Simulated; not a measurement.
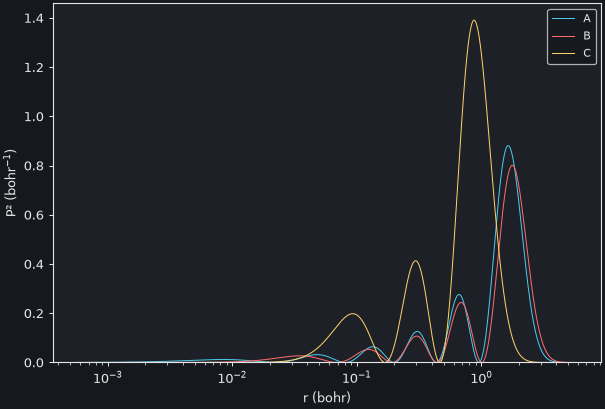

The Ra⁶⁺ ion; electrons: [Xe] 4f14 5d10 6s1 6p3 (high spin). Theory: non-relativistic Kohn-Sham, PBE, spin-polarised, spherical densities, point nucleus (computed with the in-house radial solver).

The plot shows the radial probability densities P² of 6s up, 6p up and 5d up.

> Which curve belongs to which orbital?

A is 6s up; B is 6p up; C is 5d up. 5d up: outer maximum at 0.876 bohr, ⟨r⟩ = 0.977 bohr, 2 nodes, eigenvalue −139.9 eV; 6s up: outer maximum at 1.65 bohr, ⟨r⟩ = 1.74 bohr, 5 nodes, eigenvalue −86.8 eV; 6p up: outer maximum at 1.78 bohr, ⟨r⟩ = 1.88 bohr, 4 nodes, eigenvalue −73.5 eV.

Timing: the run behind this needed 0.17 s of wall time on one thread (processor not recorded).
